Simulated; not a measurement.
**Cl2H6Si2Sn: single points with varied inputs**

How do the results and run time of Cl2H6Si2Sn respond when the settings are drawn wide?

The runs use an electronic-structure code, Gaussian basis; the settings change from run to run.

## 1. The molecule

The structure was relaxed beforehand with PBE0-D4 in a triple-zeta def2 set. Sn takes a core potential in def2 sets; no spin-orbit term is included.

SMILES `[SiH3][Sn]([SiH3])([Cl])[Cl]`, 11 atoms, charge 0, spin multiplicity 1.

Atoms are counted from 1 here; the program's logs count them from 0.

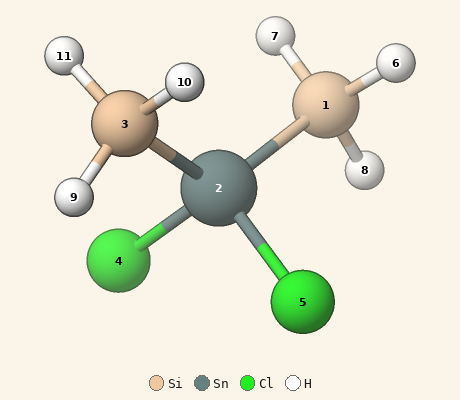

The structure; silicon light orange, tin teal, chlorine green, hydrogen white; atoms are numbered from 1 in the order of the file.

## 2. LC-wPBE/x2c-TZVPPall

This run has charge -1, multiplicity 2, atoms shaken by 0.03 Å, relativity set to none.

in.yaml reads:

```yaml
crystal:
  periodic: [false, false, false]
  atoms:
    - {symbol: Si, position_ang: [-2.260182, 0.362997, 0.431097]}
    - {symbol: Sn, position_ang: [0.115400, 0.354339, -0.561975]}
    - {symbol: Si, position_ang: [2.157497, -0.956417, 0.341155]}
    - {symbol: Cl, position_ang: [-0.096634, -0.303970, -2.853164]}
    - {symbol: Cl, position_ang: [0.747232, 2.589870, -0.614799]}
    - {symbol: H, position_ang: [-2.207697, 0.963667, 1.856005]}
    - {symbol: H, position_ang: [-2.841943, -0.963620, 0.399125]}
    - {symbol: H, position_ang: [-3.069955, 1.320891, -0.488450]}
    - {symbol: H, position_ang: [3.329606, -0.652539, -0.568589]}
    - {symbol: H, position_ang: [2.440561, -0.462075, 1.731555]}
    - {symbol: H, position_ang: [1.819106, -2.367238, 0.289320]}
basis:
  gaussian: {orbitals: x2c-TZVPPall}
total_charge: -1
magnetization: {spin_polarized: true, initial_magnetization: 1}
hamiltonian: {xc: {name: LC-wPBE}, pseudopotentials: {relativity: none}}
output: {forces: true}
```

On the command line:

```
> dft run in.yaml --threads 4 --pin off --events-out ev --progress --plain --max-ram 11315MiB
```

Log:

```text
Functional definition: LC-wPBE
  name "LC-wPBE"
  cite "Vydrov & Scuseria, J. Chem. Phys. 125, 234109 (2006) doi:10.1063/1.2409292"
  cite "Heyd & Scuseria, J. Chem. Phys. 120, 7274 (2004) doi:10.1063/1.1668634"
  cite "Ernzerhof & Perdew, J. Chem. Phys. 109, 3313 (1998) doi:10.1063/1.476928"
  cite "Perdew, Burke & Ernzerhof, Phys. Rev. Lett. 77, 3865 (1996) doi:10.1103/PhysRevLett.77.3865"
  parent pbe
  parameter omega = 0.4/bohr
  exchange = pbe_x_sr(omega) + exact_x_lr(omega)
  correlation = pbe_c
2120 factors; their error is unknown
563 factors; integrals over basis functions are off by at most 3.4e-5 eV
mean field evaluation 1: about -201623.1194 eV, gradient 1.5e1 eV
mean field evaluation 2: about -201624.2250 eV, gradient 1.2e1 eV
mean field evaluation 4: about -201624.8295 eV, gradient 8.5e-1 eV
mean field evaluation 8: about -201624.8724 eV, gradient 2.6e-1 eV
mean field evaluation 16: about -201624.8459 eV, gradient 1.7e-2 eV
mean field evaluation 32: about -201624.7271 eV, gradient 2.8e0 eV
mean field -201624.84641765 eV, -7409.5764396192 hartree, gradient 4.4e-6 eV, S^2 0.758748; 6 other end points of the search recorded, 0 dependent functions left out
the calculation of the forces begins
reference -201624.84641766 eV, -7409.5764396195 hartree; 60, 59 occupied and 252, 253 virtual orbitals, 2120 factors
WARN: the results are in doubt because the basis set is contracted for relativity, which is off
Total energy: -201624.84641766 eV, -7409.5764396195 hartree
Atom 0 at    -2.260182     0.362997     0.431097 Å, force     4.564489     1.642637    -1.988747 eV/Å
Atom 1 at     0.115400     0.354339    -0.561975 Å, force     0.569198     2.309296    -0.698898 eV/Å
Atom 2 at     2.157497    -0.956417     0.341155 Å, force    -3.565977     3.441473    -1.982022 eV/Å
Atom 3 at    -0.096634    -0.303970    -2.853164 Å, force     0.328760     0.948565     3.612246 eV/Å
Atom 4 at     0.747232     2.589870    -0.614799 Å, force    -1.485924    -5.344652     0.233042 eV/Å
Atom 5 at    -2.207697     0.963667     1.856005 Å, force    -0.489819    -0.409823    -0.849391 eV/Å
Atom 6 at    -2.841943    -0.963620     0.399125 Å, force    -0.411968    -0.542330     0.239246 eV/Å
Atom 7 at    -3.069955     1.320891    -0.488450 Å, force    -0.045601    -0.587015     0.918892 eV/Å
Atom 8 at     3.329606    -0.652539    -0.568589 Å, force     0.072898    -0.371429     0.547628 eV/Å
Atom 9 at     2.440561    -0.462075     1.731555 Å, force     0.333785    -0.406051    -0.278181 eV/Å
Atom 10 at     1.819106    -2.367238     0.289320 Å, force     0.130159    -0.680673     0.246185 eV/Å
Dipole moment:     0.035672    -0.151506     0.325144 e Å
In doubt: the basis set is contracted for relativity, which is off
```

Run time: 56 s. Hardware: 4 threads of Arm Neoverse V1, shared host; peak memory 2.3 GiB.

Largest force 5.552 eV/Å, ⟨S²⟩ 0.759. The log holds a warning on this run.

## 3. B3LYP5/def2-TZVP

This run has charge -1, multiplicity 2, high accuracy.

in.yaml reads:

```yaml
crystal:
  periodic: [false, false, false]
  atoms:
    - {symbol: Si, position_ang: [-2.271073, 0.410431, 0.400362]}
    - {symbol: Sn, position_ang: [0.114493, 0.373414, -0.550202]}
    - {symbol: Si, position_ang: [2.136688, -0.930963, 0.347124]}
    - {symbol: Cl, position_ang: [-0.109499, -0.274421, -2.793233]}
    - {symbol: Cl, position_ang: [0.795793, 2.616209, -0.632403]}
    - {symbol: H, position_ang: [-2.218934, 0.919253, 1.793852]}
    - {symbol: H, position_ang: [-2.811022, -0.972161, 0.382213]}
    - {symbol: H, position_ang: [-3.084117, 1.305016, -0.457258]}
    - {symbol: H, position_ang: [3.292505, -0.630297, -0.530670]}
    - {symbol: H, position_ang: [2.404010, -0.493303, 1.740123]}
    - {symbol: H, position_ang: [1.816556, -2.380176, 0.320492]}
basis:
  gaussian: {orbitals: def2-TZVP}
total_charge: -1
magnetization: {spin_polarized: true, initial_magnetization: 1}
hamiltonian: {xc: {name: B3LYP5}}
accuracy: high
```

Same command.

Log:

```text
Functional definition: B3LYP5
  name "B3LYP5"
  cite "Stephens, Devlin, Chabalowski & Frisch, J. Phys. Chem. 98, 11623 (1994) doi:10.1021/j100096a001"
  cite "Becke, Phys. Rev. A 38, 3098 (1988) doi:10.1103/PhysRevA.38.3098"
  cite "Lee, Yang & Parr, Phys. Rev. B 37, 785 (1988) doi:10.1103/PhysRevB.37.785"
  cite "Vosko, Wilk & Nusair, Can. J. Phys. 58, 1200 (1980) doi:10.1139/p80-159"
  parameter a0 = 0.2
  parameter ax = 0.72
  parameter ac = 0.81
  exchange = (1 - a0 - ax)*slater_x + ax*b88_x + a0*exact_x
  correlation = (1 - ac)*vwn5_c + ac*lyp_c
4266 factors; integrals over basis functions are off by at most 4.1e-8 eV
mean field evaluation 1: about -46727.0533 eV, gradient 1.5e1 eV
mean field evaluation 2: about -46726.8640 eV, gradient 1.8e1 eV
mean field evaluation 4: about -46728.5475 eV, gradient 1.1e0 eV
mean field evaluation 8: about -46728.6771 eV, gradient 3.4e-1 eV
mean field evaluation 16: about -46728.6816 eV, gradient 4.5e-3 eV
mean field evaluation 32: about -46728.6816 eV, gradient 4.7e-6 eV
mean field evaluation 64: about -46728.4066 eV, gradient 2.6e-1 eV
mean field -46728.68162699 eV, -1717.2473759538 hartree, gradient 7.2e-8 eV, S^2 0.752600; 6 other end points of the search recorded, 0 dependent functions left out
reference -46728.68168124 eV, -1717.2473779475 hartree; 46, 45 occupied and 188, 189 virtual orbitals, 4266 factors
Total energy: -46728.68168124 eV, -1717.2473779475 hartree
```

Run time: 89 s. Hardware: 4 threads of Arm Neoverse V1, shared host; peak memory 2.2 GiB.

⟨S²⟩ 0.753.

## 4. BHLYP/def2-TZVPD

This run has charge +1, multiplicity 2.

in.yaml: that of step 3 with these lines changed.

```diff
@@ -15,6 +15,5 @@
 basis:
-  gaussian: {orbitals: def2-TZVP}
-total_charge: -1
+  gaussian: {orbitals: def2-TZVPD}
+total_charge: 1
 magnetization: {spin_polarized: true, initial_magnetization: 1}
-hamiltonian: {xc: {name: B3LYP5}}
-accuracy: high
+hamiltonian: {xc: {name: BHLYP}}
```

The command is unchanged.

Log:

```text
Functional definition: BHLYP
  name "BHLYP"
  cite "Becke, J. Chem. Phys. 98, 1372 (1993) doi:10.1063/1.464304"
  cite "Becke, Phys. Rev. A 38, 3098 (1988) doi:10.1103/PhysRevA.38.3098"
  cite "Lee, Yang & Parr, Phys. Rev. B 37, 785 (1988) doi:10.1103/PhysRevB.37.785"
  parameter a = 0.5
  exchange = (1 - a)*b88_x + a*exact_x
  correlation = lyp_c
2130 factors; their error is unknown
mean field evaluation 1: about -46719.4656 eV, gradient 2.2e1 eV
mean field evaluation 2: about -46718.2536 eV, gradient 2.8e1 eV
mean field evaluation 4: about -46722.1802 eV, gradient 9.4e-1 eV
mean field evaluation 8: about -46722.1885 eV, gradient 4.4e-2 eV
mean field evaluation 16: about -46722.4680 eV, gradient 6.9e-4 eV
mean field evaluation 32: about -46722.1711 eV, gradient 2.4e0 eV
mean field -46722.46797754 eV, -1717.0190285485 hartree, gradient 5.6e-5 eV, S^2 0.763959; 6 other end points of the search recorded, 0 dependent functions left out
reference -46722.46824416 eV, -1717.0190383466 hartree; 45, 44 occupied and 243, 244 virtual orbitals, 2130 factors
Total energy: -46722.46824416 eV, -1717.0190383466 hartree
```

Wall time 43 s (4 threads of Arm Neoverse V1, shared host); peak memory 1.6 GiB.

⟨S²⟩ 0.764.

## 5. r2SCAN/def2-TZVPD

Options: atoms shaken by 0.03 Å, D4 dispersion, high accuracy.

in.yaml reads:

```yaml
crystal:
  periodic: [false, false, false]
  atoms:
    - {symbol: Si, position_ang: [-2.282101, 0.381469, 0.440484]}
    - {symbol: Sn, position_ang: [0.129394, 0.373042, -0.524706]}
    - {symbol: Si, position_ang: [2.141763, -0.912715, 0.385868]}
    - {symbol: Cl, position_ang: [-0.084732, -0.201497, -2.733834]}
    - {symbol: Cl, position_ang: [0.887299, 2.577898, -0.600473]}
    - {symbol: H, position_ang: [-2.247244, 0.952521, 1.755244]}
    - {symbol: H, position_ang: [-2.815864, -1.017598, 0.374782]}
    - {symbol: H, position_ang: [-3.082415, 1.275079, -0.447448]}
    - {symbol: H, position_ang: [3.332124, -0.626259, -0.516279]}
    - {symbol: H, position_ang: [2.448971, -0.511724, 1.782516]}
    - {symbol: H, position_ang: [1.793366, -2.360799, 0.375221]}
basis:
  gaussian: {orbitals: def2-TZVPD}
hamiltonian: {xc: {name: r2SCAN}, dispersion: d4}
accuracy: high
output: {forces: true}
```

Same command.

Log:

```text
Functional definition: r2SCAN
  name "r2SCAN"
  cite "Furness, Kaplan, Ning, Perdew & Sun, J. Phys. Chem. Lett. 11, 8208 (2020) doi:10.1021/acs.jpclett.0c02405"
  cite "Furness, Kaplan, Ning, Perdew & Sun, J. Phys. Chem. Lett. 11, 9248 (2020) doi:10.1021/acs.jpclett.0c03077"
  parent r2scan
  parameter k0 = 0.174
  parameter k1 = 0.065
  parameter a1 = 4.9479
  exchange = r2scan_x(k0 = k0, k1 = k1, a1 = a1)
  correlation = r2scan_c
4892 factors; integrals over basis functions are off by at most 5.2e-9 eV
mean field evaluation 1: about -46731.2299 eV, gradient 2.5e1 eV
mean field evaluation 2: about -46731.1337 eV, gradient 2.9e1 eV
mean field evaluation 4: about -46732.9480 eV, gradient 2.1e0 eV
mean field evaluation 8: about -46732.9481 eV, gradient 1.0e-1 eV
mean field evaluation 16: about -46732.9481 eV, gradient 6.7e-5 eV
mean field -46732.94810990 eV, -1717.4041663090 hartree, gradient 3.0e-8 eV, S^2 0.000000; 0 other end points of the search recorded, 0 dependent functions left out
the calculation of the forces begins
reference -46732.94811177 eV, -1717.4041663775 hartree; 45, 45 occupied and 243, 243 virtual orbitals, 4892 factors
Total energy: -46733.03698906 eV, -1717.4074325578 hartree
Atom 0 at    -2.282101     0.381469     0.440484 Å, force    -0.017189    -0.271102    -1.267085 eV/Å
Atom 1 at     0.129394     0.373042    -0.524706 Å, force    -0.208124     0.014191     0.872007 eV/Å
Atom 2 at     2.141763    -0.912715     0.385868 Å, force     0.579438    -0.142893    -0.269540 eV/Å
Atom 3 at    -0.084732    -0.201497    -2.733834 Å, force    -0.084012    -0.259346    -0.834817 eV/Å
Atom 4 at     0.887299     2.577898    -0.600473 Å, force     0.044160     0.347205     0.019570 eV/Å
Atom 5 at    -2.247244     0.952521     1.755244 Å, force    -0.007625     0.202967     0.972997 eV/Å
Atom 6 at    -2.815864    -1.017598     0.374782 Å, force     0.096199     0.263240     0.156601 eV/Å
Atom 7 at    -3.082415     1.275079    -0.447448 Å, force     0.080388    -0.140528     0.066843 eV/Å
Atom 8 at     3.332124    -0.626259    -0.516279 Å, force    -0.511641    -0.141000     0.363453 eV/Å
Atom 9 at     2.448971    -0.511724     1.782516 Å, force    -0.046536     0.066556    -0.037900 eV/Å
Atom 10 at     1.793366    -2.360799     0.375221 Å, force     0.074943     0.060711    -0.042129 eV/Å
Dipole moment:    -0.184560    -0.422975     0.579026 e Å
```

It took 57 s on 4 threads of Arm Neoverse V1, shared host; peak memory 2.5 GiB.

Largest force 1.296 eV/Å, dipole 3.56 D.

## 6. B3LYP/def2-SVPD

Options: atoms shaken by 0.08 Å, D3(BJ) with three-body dispersion.

in.yaml reads:

```yaml
crystal:
  periodic: [false, false, false]
  atoms:
    - {symbol: Si, position_ang: [-2.100090, 0.617233, 0.269426]}
    - {symbol: Sn, position_ang: [0.222831, 0.381139, -0.582465]}
    - {symbol: Si, position_ang: [2.262137, -0.873648, 0.295932]}
    - {symbol: Cl, position_ang: [-0.216144, -0.283091, -2.714766]}
    - {symbol: Cl, position_ang: [0.847023, 2.646901, -0.548307]}
    - {symbol: H, position_ang: [-2.242730, 0.961521, 1.764893]}
    - {symbol: H, position_ang: [-2.705982, -1.031932, 0.461641]}
    - {symbol: H, position_ang: [-3.023070, 1.310573, -0.467632]}
    - {symbol: H, position_ang: [3.285836, -0.594570, -0.524225]}
    - {symbol: H, position_ang: [2.495031, -0.499471, 1.687108]}
    - {symbol: H, position_ang: [1.942456, -2.273913, 0.366602]}
basis:
  gaussian: {orbitals: def2-SVPD}
hamiltonian: {xc: {name: B3LYP}, dispersion: d3bjatm}
output: {forces: true}
```

Same command.

Log:

```text
Functional definition: B3LYP
  name "B3LYP"
  cite "Stephens, Devlin, Chabalowski & Frisch, J. Phys. Chem. 98, 11623 (1994) doi:10.1021/j100096a001"
  cite "Becke, Phys. Rev. A 38, 3098 (1988) doi:10.1103/PhysRevA.38.3098"
  cite "Lee, Yang & Parr, Phys. Rev. B 37, 785 (1988) doi:10.1103/PhysRevB.37.785"
  cite "Vosko, Wilk & Nusair, Can. J. Phys. 58, 1200 (1980) doi:10.1139/p80-159"
  parameter a0 = 0.2
  parameter ax = 0.72
  parameter ac = 0.81
  exchange = (1 - a0 - ax)*slater_x + ax*b88_x + a0*exact_x
  correlation = (1 - ac)*vwn_rpa_c + ac*lyp_c
1850 factors; integrals over basis functions are off by at most 1.0e-3 eV
mean field evaluation 1: about -46720.8465 eV, gradient 2.5e1 eV
mean field evaluation 2: about -46719.9020 eV, gradient 3.2e1 eV
mean field evaluation 4: about -46722.6707 eV, gradient 8.6e-1 eV
mean field evaluation 8: about -46722.6925 eV, gradient 7.9e-2 eV
mean field evaluation 16: about -46722.6926 eV, gradient 3.3e-5 eV
mean field -46722.69255157 eV, -1717.0272814917 hartree, gradient 3.3e-5 eV, S^2 0.000000; 0 other end points of the search recorded, 0 dependent functions left out
the calculation of the forces begins
reference -46722.69290450 eV, -1717.0272944617 hartree; 45, 45 occupied and 137, 137 virtual orbitals, 1850 factors
Total energy: -46723.39200323 eV, -1717.0529858660 hartree
Atom 0 at    -2.100090     0.617233     0.269426 Å, force    -0.466369    -4.043693     3.547651 eV/Å
Atom 1 at     0.222831     0.381139    -0.582465 Å, force     0.383369     0.045838     1.525986 eV/Å
Atom 2 at     2.262137    -0.873648     0.295932 Å, force    -2.488616    -0.354725     2.039123 eV/Å
Atom 3 at    -0.216144    -0.283091    -2.714766 Å, force    -0.197050    -0.524829    -1.959544 eV/Å
Atom 4 at     0.847023     2.646901    -0.548307 Å, force     0.398006     0.889907    -0.154076 eV/Å
Atom 5 at    -2.242730     0.961521     1.764893 Å, force     0.373938     0.241693    -0.786603 eV/Å
Atom 6 at    -2.705982    -1.031932     0.461641 Å, force     0.848326     2.128085    -0.593966 eV/Å
Atom 7 at    -3.023070     1.310573    -0.467632 Å, force    -1.557275     1.466720    -1.664509 eV/Å
Atom 8 at     3.285836    -0.594570    -0.524225 Å, force     2.777913     0.743903    -2.179311 eV/Å
Atom 9 at     2.495031    -0.499471     1.687108 Å, force     0.151184     0.435459     0.457055 eV/Å
Atom 10 at     1.942456    -2.273913     0.366602 Å, force    -0.223425    -1.028358    -0.231806 eV/Å
Dipole moment:     0.206295    -0.363489     0.387461 e Å
```

It took 7 s on 4 threads of Arm Neoverse V1, shared host.

Largest force 5.400 eV/Å, dipole 2.74 D.

## 7. HF/ANO-RCC-VTZP

This run has unrestricted orbitals.

in.yaml reads:

```yaml
crystal:
  periodic: [false, false, false]
  atoms:
    - {symbol: Si, position_ang: [-2.271073, 0.410431, 0.400362]}
    - {symbol: Sn, position_ang: [0.114493, 0.373414, -0.550202]}
    - {symbol: Si, position_ang: [2.136688, -0.930963, 0.347124]}
    - {symbol: Cl, position_ang: [-0.109499, -0.274421, -2.793233]}
    - {symbol: Cl, position_ang: [0.795793, 2.616209, -0.632403]}
    - {symbol: H, position_ang: [-2.218934, 0.919253, 1.793852]}
    - {symbol: H, position_ang: [-2.811022, -0.972161, 0.382213]}
    - {symbol: H, position_ang: [-3.084117, 1.305016, -0.457258]}
    - {symbol: H, position_ang: [3.292505, -0.630297, -0.530670]}
    - {symbol: H, position_ang: [2.404010, -0.493303, 1.740123]}
    - {symbol: H, position_ang: [1.816556, -2.380176, 0.320492]}
basis:
  gaussian: {orbitals: ANO-RCC-VTZP}
magnetization: {spin_polarized: true, initial_magnetization: 0}
hamiltonian: {xc: {name: HF}}
output: {forces: true}
```

The command is unchanged.

Log:

```text
Functional definition: HF
  name "HF"
  cite "Fock, Z. Phys. 61, 126 (1930) doi:10.1007/BF01340294"
  parent pbe
  exchange = exact_x
  correlation = 0
1854 factors; integrals over basis functions are off by at most 8.9e-4 eV
mean field evaluation 1: about -208934.5131 eV, gradient 1.6e1 eV
mean field evaluation 2: about -208934.6174 eV, gradient 1.7e1 eV
mean field evaluation 4: about -208937.1095 eV, gradient 2.7e0 eV
mean field evaluation 8: about -208937.1802 eV, gradient 1.5e-1 eV
mean field -208937.18052490 eV, -7678.2997615826 hartree, gradient 2.4e-5 eV, S^2 0.000000; 0 other end points of the search recorded, 0 dependent functions left out
the calculation of the forces begins
reference -208937.18052490 eV, -7678.2997615826 hartree; 59, 59 occupied and 229, 229 virtual orbitals, 1854 factors
Total energy: -208937.18052490 eV, -7678.2997615826 hartree
Relativity: scalar
Atom 0 at    -2.271073     0.410431     0.400362 Å, force    -0.391298    -0.003561     0.168823 eV/Å
Atom 1 at     0.114493     0.373414    -0.550202 Å, force     0.015244     0.053190    -0.077584 eV/Å
Atom 2 at     2.136688    -0.930963     0.347124 Å, force     0.326626    -0.222051     0.160123 eV/Å
Atom 3 at    -0.109499    -0.274421    -2.793233 Å, force    -0.015948    -0.045081    -0.183571 eV/Å
Atom 4 at     0.795793     2.616209    -0.632403 Å, force     0.054920     0.181008    -0.014447 eV/Å
Atom 5 at    -2.218934     0.919253     1.793852 Å, force    -0.039425    -0.070002    -0.179034 eV/Å
Atom 6 at    -2.811022    -0.972161     0.382213 Å, force     0.042287     0.190927     0.015661 eV/Å
Atom 7 at    -3.084117     1.305016    -0.457258 Å, force     0.091799    -0.129937     0.135580 eV/Å
Atom 8 at     3.292505    -0.630297    -0.530670 Å, force    -0.145831    -0.058487     0.137860 eV/Å
Atom 9 at     2.404010    -0.493303     1.740123 Å, force    -0.009657    -0.078111    -0.179686 eV/Å
Atom 10 at     1.816556    -2.380176     0.320492 Å, force     0.071285     0.182106     0.016272 eV/Å
Dipole moment:    -0.133356    -0.465106     0.678032 e Å
```

It took 44 s on 4 threads of Arm Neoverse V1, shared host; peak memory 1.6 GiB.

Largest force 0.426 eV/Å, dipole 4.00 D, ⟨S²⟩ 0.000.

[end of part 1 of 2]
